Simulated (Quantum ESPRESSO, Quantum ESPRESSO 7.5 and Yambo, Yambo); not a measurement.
## CF (chair-type functionalised monolayer): one start, several treatments of the self-energy

Aim: compare treatments of exchange, screening and correlation for the gap of CF (chair-type functionalised monolayer).

Method: PBE and many-body steps on it, plane waves, in Quantum ESPRESSO 7.5 and Yambo 5.3.0.

**What was measured.**

- Gap 3 eV: optical gap from absorption onset; lower bound for the real band gap; optical absorption spectroscopy; monolayer (highly fluorinated graphene on quartz, XeF2 at 70 C) (“Fluorographene: Two Dimensional Counterpart of Teflon”, 2010, arxiv:1006.3016).

## 1. Starting point

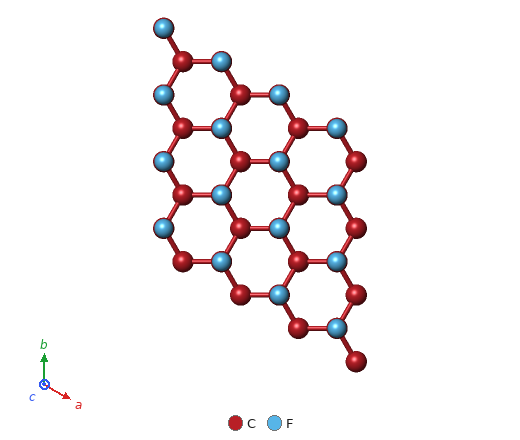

The cell as given, from above (carbon red, fluorine blue). 4×4×1 cells are drawn.

The cell holds 4 atoms: 2 C and 2 F. Cell: a = 2.607 Å, b = 2.607 Å, c = 15.000 Å, α = 90.0°, β = 90.0°, γ = 120.0°. Vacuum lies along c.

The structure was relaxed with PBE. The runs that relaxed it are not among those shown.

## 2. Empty states on the mesh, 12×12×1 mesh, 242 bands

This step: Quantum ESPRESSO 7.5; DFT, PBE, plane waves, norm-conserving pseudopotentials.

The sums over transitions need many empty states on a uniform mesh; this step solves for them.

pw.in reads:

```
&control
  calculation = 'nscf'
  prefix = 'x'
  outdir = 'o'
  pseudo_dir = 'pseudo'
/
&system
  ibrav = 0
  nat = 4
  ntyp = 2
  ecutwfc = 74.0
  nbnd = 242
  force_symmorphic = .true.
/
&electrons
  conv_thr = 1e-9
  electron_maxstep = 80
  diago_full_acc = .true.
  diago_thr_init = 5e-6
/
ATOMIC_SPECIES
  C 12.011 C.upf
  F 18.998 F.upf
CELL_PARAMETERS angstrom
  2.6065076832 0.0000000002 0.0000000000
  -1.3032538418 2.2573018687 0.0000000000
  0.0000000000 0.0000000000 15.0000000000
ATOMIC_POSITIONS crystal
  C 0.3333333333 0.6666666667 0.5163894685
  C 0.6666666667 0.3333333333 0.4836105315
  F 0.3333333333 0.6666666667 0.6078480406
  F 0.6666666667 0.3333333333 0.3921519594
K_POINTS automatic
  12 12 1 0 0 0
```

Command:

```
OMP_NUM_THREADS=1 mpirun -n 8 pw.x -nk 4 -in pw.in > pw.out
```

The log of the run:

```text
Program PWSCF v.7.5 starts

     This program is part of the open-source Quantum ESPRESSO suite
     for quantum simulation of materials; please cite
         "P. Giannozzi et al., J. Phys.:Condens. Matter 21 395502 (2009);
         "P. Giannozzi et al., J. Phys.:Condens. Matter 29 465901 (2017);
         "P. Giannozzi et al., J. Chem. Phys. 152 154105 (2020);
     in publications or presentations arising from this work. More details at

     Atomic positions and unit cell read from directory:
     o/x.save/

     Message from routine setup:
[...]
k =-0.0000 0.1925 0.0000 (  6400 PWs)   bands (ev):

[...]
42.2683  43.0194  43.6043  43.9758  44.3399  44.5329  45.1608  45.2702
     [... 19 further rows ...]
   106.2380 107.1472 107.4800 107.5715 108.3913 108.4425 108.6423 108.9297
   109.2971 109.4931

          k =-0.0000 0.2887 0.0000 (  6392 PWs)   bands (ev):

     [... further k-points ...]

     highest occupied, lowest unoccupied level (ev):    -2.8997    0.2999

     XML data file, pseudopotentials, collected wavefunctions

=------------------------------------------------------------------------------=
   JOB DONE.
=------------------------------------------------------------------------------=
```

The job ended after 41 s (8 MPI ranks of Arm Neoverse V2, shared host; peak memory 0.95 GiB).

This step gave:

- gap: 3.200 eV
- k of the valence top: 0, 0, 0
- k of the conduction bottom: 0, 0, 0
- least direct gap: 3.200 eV
- k points computed: 19
- lowest point of the top converged band, above the valence top: 109.0670 eV

On this mesh the gap is 3.200 eV.

The density comes from a self-consistent run that is not shown.

## 3. Conversion and set-up

This step: Yambo 5.3.0; conversion and set-up on PBE, plane waves, norm-conserving pseudopotentials.

The states are converted to the many-body program's format and the q mesh is built.

Command:

```
(cd o/x.save; p2y > p2y.log; mv SAVE ../..); yambo > setup.log
```

The log of the run:

```text
 Yambo, version 5.3.0

 [02] CORE Variables Setup
 =========================

  [02.01] Unit cells
  ==================

  Cell kind             :  HCP
  Atoms in the cell     :  C  F
  number of C  atoms    :  2
  number of F  atoms    :  2

  List of atomic masses
  Mass of C     :  12.01100
  Mass of F     :  18.99800

  List of atomic coordinates    : [cc]
  C1       : -0.49824E-09   2.8438       14.638      order 1
  C2       :   2.46279   1.42189  13.70837  order 2
  F1       : -0.49824E-09   2.8438       17.230      order 3
[...]
rlu = crystal or reduced units; cc = cartesian coordinates; iku = interal k-units

 Q [ 1]         [rlu]:  0.000000  0.000000  0.000000
 Q [ 2]         [rlu]:  0.16362E-16  0.83333E-01   0.0000
 Q [ 3]         [rlu]:  0.32724E-16  0.16667       0.0000
[...]
Q [ 8]         [rlu]:  0.083333  0.083333  0.000000
 Q [ 9]         [rlu]:  0.083333  0.166667  0.000000
 Q [10]         [rlu]:  0.083333  0.250000  0.000000
     [... 7 further rows ...]
 Q [18]         [rlu]:  0.250000  0.333333  0.000000
 Q [19]         [rlu]:  0.333333  0.333333  0.000000

  [03.01] X indexes
  =================

   [03.01.01] Sigma indexes
   ========================

 [06] Game Over & Game summary
```

## 4. G0W0, Godby-Needs plasmon pole

Now the one-shot GW correction: screening in the RPA, then the self-energy of the levels asked for.

This step: G0W0 on PBE, plane waves, norm-conserving pseudopotentials.

gw2.in reads:

```
HF_and_locXC
gw0
dyson
ppa
em1d
rim_cut
rim_w
RandQpts= 3000000
RandGvec= 100 RL
CUTGeo= "slab z"
RandGvecW= 9 RL
EXXRLvcs= 74 Ry
VXCRLvcs= 296 Ry
Chimod= "HARTREE"
% BndsRnXp
 1 | 118 |
%
NGsBlkXp= 13 Ry
% LongDrXp
 1 | 1 | 0 |
%
% GbndRnge
 1 | 118 |
%
DysSolver= "n"
ExtendOut
PPAPntXp= 27.21138 eV
% QPkrange
 1 | 1 | 10 | 13 |
%
```

Command:

```
OMP_NUM_THREADS=1 mpirun -n 8 yambo -F gw2.in -J gw2 -C gw2 > gw2.log
```

The log of the run:

```text
 Yambo, version 5.3.0

 [02] CORE Variables Setup
 =========================

  [... cell, symmetries and grids as in the set-up ...]

  [02.05] Energies & Occupations
  ==============================

  [X] === General ===
  [X] Electronic Temperature                        :  0.000000  0.000000 [eV K]
  [X] Bosonic    Temperature                        :  0.000000  0.000000 [eV K]
  [X] Finite Temperature mode                       : no
  [X] El. density                                   :  0.24928E+24 [cm-3]
  [X] Fermi Level                                   : -2.899678 [eV]

  [X] === Gaps and Widths ===
  [X] Conduction Band Min                           :  3.199542 [eV]
  [X] Valence Band Max                              :  0.000000 [eV]
  [X] Filled Bands                                  :  11
  [X] Empty Bands                                   :   12  242
  [X] Direct Gap                                    :  3.199542 [eV]
  [X] Direct Gap localized at k                     :  1
  [X] Indirect Gap                                  :  3.199542 [eV]
  [X] Indirect Gap between kpts                     :  1  1
  [X] Last valence band width                       :  2.951580 [eV]
  [X] 1st conduction band width                     :  5.716030 [eV]

 [03] Transferred momenta grid and indexing
 ==========================================

 IBZ Q-points                                      :  19
 BZ  Q-points                                      :  144

 K/Q-points units:
 rlu = crystal or reduced units; cc = cartesian coordinates; iku = interal k-units

 Q [ 1]         [rlu]:  0.000000  0.000000  0.000000
 Q [ 2]         [rlu]:  0.16362E-16  0.83333E-01   0.0000
 Q [ 3]         [rlu]:  0.32724E-16  0.16667       0.0000
 Q [ 4]         [rlu]:  0.49086E-16  0.25000       0.0000
 Q [ 5]         [rlu]:  0.65449E-16  0.33333       0.0000
 Q [ 6]         [rlu]:  0.81811E-16  0.41667       0.0000
 Q [ 7]         [rlu]: -0.98173E-16 -0.50000       0.0000
 Q [ 8]         [rlu]:  0.083333  0.083333  0.000000
 Q [ 9]         [rlu]:  0.083333  0.166667  0.000000
 Q [10]         [rlu]:  0.083333  0.250000  0.000000
     [... 7 further rows ...]
 Q [18]         [rlu]:  0.250000  0.333333  0.000000
 Q [19]         [rlu]:  0.333333  0.333333  0.000000

 [04] Coloumb potential Random Integration (RIM)
 ===============================================

 Performing RIM of v_slab

  [04.01] RIM initialization
  ==========================

  * Diagonal components only detected *

  8 x (sBL volume)        :  0.023138 [a.u.]
  sBZ random points       :  3000000
  Points outside the sBZ  :  24000829
  RL volume               :  0.416489 [a.u.]
  Integrated volume       :  0.416474 [a.u.]

  [04.02] RIM integrals
  =====================

  Gamma point sphere radius             :  0.028821 [a.u.]
  Points outside the sphere             :  2398884
  [Int_sBZ(q=0) 1/q^2]*(Vol_sBZ)^(-1/3) =:  7.231728
                                 should be <:  7.795600

  Summary of Coulomb integrals for non-metallic bands |Q|[au] RIM/Bare

  Q [1] 0.100000E-4 0.927668 * Q [2] 0.122747 0.894934
  Q [8] 0.212604 0.985980 * Q [3] 0.245494 0.997451
  Q [9] 0.324757 1.008137 * Q [4] 0.368240 1.009127
  Q [13] 0.425207 1.008827 * Q [10] 0.442570 1.008502
  Q [5] 0.490987 1.007543 * Q [14] 0.535041 1.006705
  Q [11] 0.562496 1.006171 * Q [6] 0.613734 1.005297
  Q [17] 0.637811 1.004974 * Q [15] 0.649515 1.004796
  Q [12] 0.683425 1.004345 * Q [7] 0.736481 1.003856
  Q [18] 0.746640 1.003674 * Q [16] 0.766553 1.003479
  Q [19] 0.850415 1.002837
  Non-periodic chartesian directions : none
  Optical renormalization            :  28.34589 [au]
  Polarizability dimension           : length

 [05] Coloumb potential CutOffslab
 =================================

 Cut directionsZ
 Slab Cutoff:Z
 Symmetry test passed : yes

 [WARNING] [Xp] User bands 1-118 break level degeneracy

 [06] Dipoles
 ============

  [06.01] Setup: observables and procedures
  =========================================

[...]
X poles                                          :  100.0000 [o/o]
  RL vectors in the sum                            :   8359
  [r,Vnl] included                                 : yes
  Field direction                                  :  0.707107E-5  0.707107E-5   0.00000
  BZ energy Double Grid                            : no
  BZ energy DbGd points                            : 0
  BZ Q point size factor                           : -1.000000
  X Optical Averaged directions                    : none

 [08] Local Exchange-Correlation + Non-Local Fock
 ================================================

 [VXC] Plane waves :   51425
 [EXS] Plane waves :   6461

 QP @ state[ 1 ] K range:  1  1
 QP @ state[ 1 ] b range:  10  13

 [xc] Functional : Perdew, Burke & Ernzerhof(X)+Perdew, Burke & Ernzerhof(C)
 [xc] LIBXC used to calculate xc functional
  PP Number of Atomic Species                      :  2
  NLCC RL compoments                               :   51425
  PP Number of Atomic Species                      :  2
  NLCC RL compoments                               :   51425

 [xc] E_xc :  -12.71774 [Ha]
      E_xc :  -25.43549 [Ry]

  Local XC kind (lXC) : Perdew, Burke & Ernzerhof(X)+Perdew, Burke & Ernzerhof(C)
  Non-Local XC kind (nlXC) : Hartree-Fock

  Corrections @ K [1] :  [eV]
 <10|nlXC|10> = -24.47422 -0.18212E-16 <10|lXC|10> = -20.05994 -0.75527E-15
 <11|nlXC|11> = -24.47424 -0.35990E-17 <11|lXC|11> = -20.05994 -0.37763E-15
 <12|nlXC|12> = -10.10782 -0.15243E-17 <12|lXC|12> = -15.65776  0.18882E-15
 <13|nlXC|13> = -0.649544 -0.48034E-20 <13|lXC|13> = -1.860493  0.000000

 [09] Dyson equation: Newton solver
 ==================================

  [09.01] RIM-W interpolation
  ===========================

  [WARNING] RIM-W works only for 2D semiconductors with slab cutoff
  Found compatible q grid: 2D
  q_min[ 1 ]:  0.83333E-01  0.18268E-12   0.0000     [rlu]
   0.083333  0.041667  0.000000 [iku]
  q_min[ 2 ]:  0.16362E-16  0.83333E-01   0.0000     [rlu]
  -0.73834E-11  0.83333E-01   0.0000     [iku]
  G-vectors :   9
  G-vectors loaded:   65
  Number of interpolated frequencies:  2

  Evaluating coefficients q = 0
  Evaluating coefficients q = 0

  [09.02] RIM-W integrals
  =======================

  8 x (sBL volume)        :  0.023138 [a.u.]
  sBZ random points       :  3000000
  Points outside the sBZ  :  24000829
  RL volume               :  0.416489 [a.u.]
  Integrated volume       :  0.416474 [a.u.]

  [09.03] RIM integrals
  =====================

  Comparison between head Wc = W - v averages: < Wc > [au] RIM-W/RIM

   < -Wc [Q = 1] > 0.884376E-2 0.545883E-5 * < -Wc [Q = 2] > 0.002768 0.002704
   < -Wc [Q = 3] > 0.673989E-3 0.666599E-3 * < -Wc [Q = 4] > 0.258252E-3 0.256198E-3
   < -Wc [Q = 5] > 0.126314E-3 0.125650E-3 * < -Wc [Q = 6] > 0.714630E-4 0.712039E-4
   < -Wc [Q = 7] > 0.442830E-4 0.441648E-4 * < -Wc [Q = 8] > 0.929325E-3 0.918512E-3
   < -Wc [Q = 9] > 0.351247E-3 0.348340E-3 * < -Wc [Q = 10] > 0.164537E-3 0.163632E-3
   < -Wc [Q = 11] > 0.898351E-4 0.895016E-4 * < -Wc [Q = 12] > 0.542410E-4 0.540982E-4
   < -Wc [Q = 13] > 0.182530E-3 0.181560E-3 * < -Wc [Q = 14] > 0.102820E-3 0.102468E-3
   < -Wc [Q = 15] > 0.625603E-4 0.624146E-4 * < -Wc [Q = 16] > 0.403817E-4 0.403179E-4
   < -Wc [Q = 17] > 0.658901E-4 0.657463E-4 * < -Wc [Q = 18] > 0.436713E-4 0.436087E-4
   < -Wc [Q = 19] > 0.308189E-4 0.307915E-4

  Comparison between head Wc = W - v averages: < Wc > [au] RIM-W/RIM

   < -Wc [G = 1,G`=0] > 0.884376E-2 0.545883E-5 * < -Wc [G = 2,G`=0] >-0.692436E-3  0.00000
   < -Wc [G = 3,G`=0] >-0.692444E-3  0.00000 * < -Wc [G = 4,G`=0] > 0.202389E-4  0.00000
   < -Wc [G = 5,G`=0] > 0.202397E-4  0.00000 * < -Wc [G = 6,G`=0] > 0.132687E-4  0.00000
   < -Wc [G = 7,G`=0] > 0.132674E-4  0.00000 * < -Wc [G = 8,G`=0] >-0.257732E-5  0.00000
   < -Wc [G = 9,G`=0] >-0.257722E-5  0.00000

 [10] G0W0 (W PPA)
 =================

 [  GW  ] Bands range     :    1  118
 [GW/PPA] G damping       :  0.100000 [eV]

 QP @ state[ 1 ] K range:  1  1
 QP @ state[ 1 ] b range:  10  13

  Sc/G bands                                       :    1  118
  Sc/G damping                                     :  0.100000 ev
  Sc bands terminator                              : no
  Sx RL components                                 :   6461

  QP @ state[ 1 ] K range                          :  1  1
  QP @ state[ 1 ] b range                          :  10  13
  GF energies kind                                 : Perdew, Burke & Ernzerhof(X)+Perdew, Burke & Ernzerhof(C)
  GF WF`s kind                                     : Perdew, Burke & Ernzerhof(X)+Perdew, Burke & Ernzerhof(C)
  Xs energies kind                                 : Perdew, Burke & Ernzerhof(X)+Perdew, Burke & Ernzerhof(C)
  Xs WF`s kind                                     : Perdew, Burke & Ernzerhof(X)+Perdew, Burke & Ernzerhof(C)

 [14] Game Over & Game summary
```

Numbers from this step:

| Property | Result |
| --- | --- |
| G0W0 gap on the points computed | 6.914 eV |
| starting gap on the mesh | 3.200 eV |
| k of the valence top | 0, 0, 0 |
| k of the conduction bottom | 0, 0, 0 |
| least direct G0W0 gap on the computed points | 6.914 eV |
| Z at the valence top | 0.8380 |
| Z at the conduction bottom | 0.8576 |

The gap on the mesh goes from 3.20 eV to 6.91 eV, a correction of +3.71 eV.

[end of part 1 of 2]

[Paths, hosts, dates, memory and timing lines, banners, echoed tables and standing remarks are left out of the program output.]

[Logs are printed without paths, hosts, clocks, repeated set-up lines and the standing remarks that a program may print on its own settings, such as how far it seeks lower states.]

[Runs of the session that timed out or met a known fault of the program may be left out.]

[Hosts, paths, dates, database ids (printed as entryN), source tags and the programs' standing remarks are cut or masked in the printed files.]
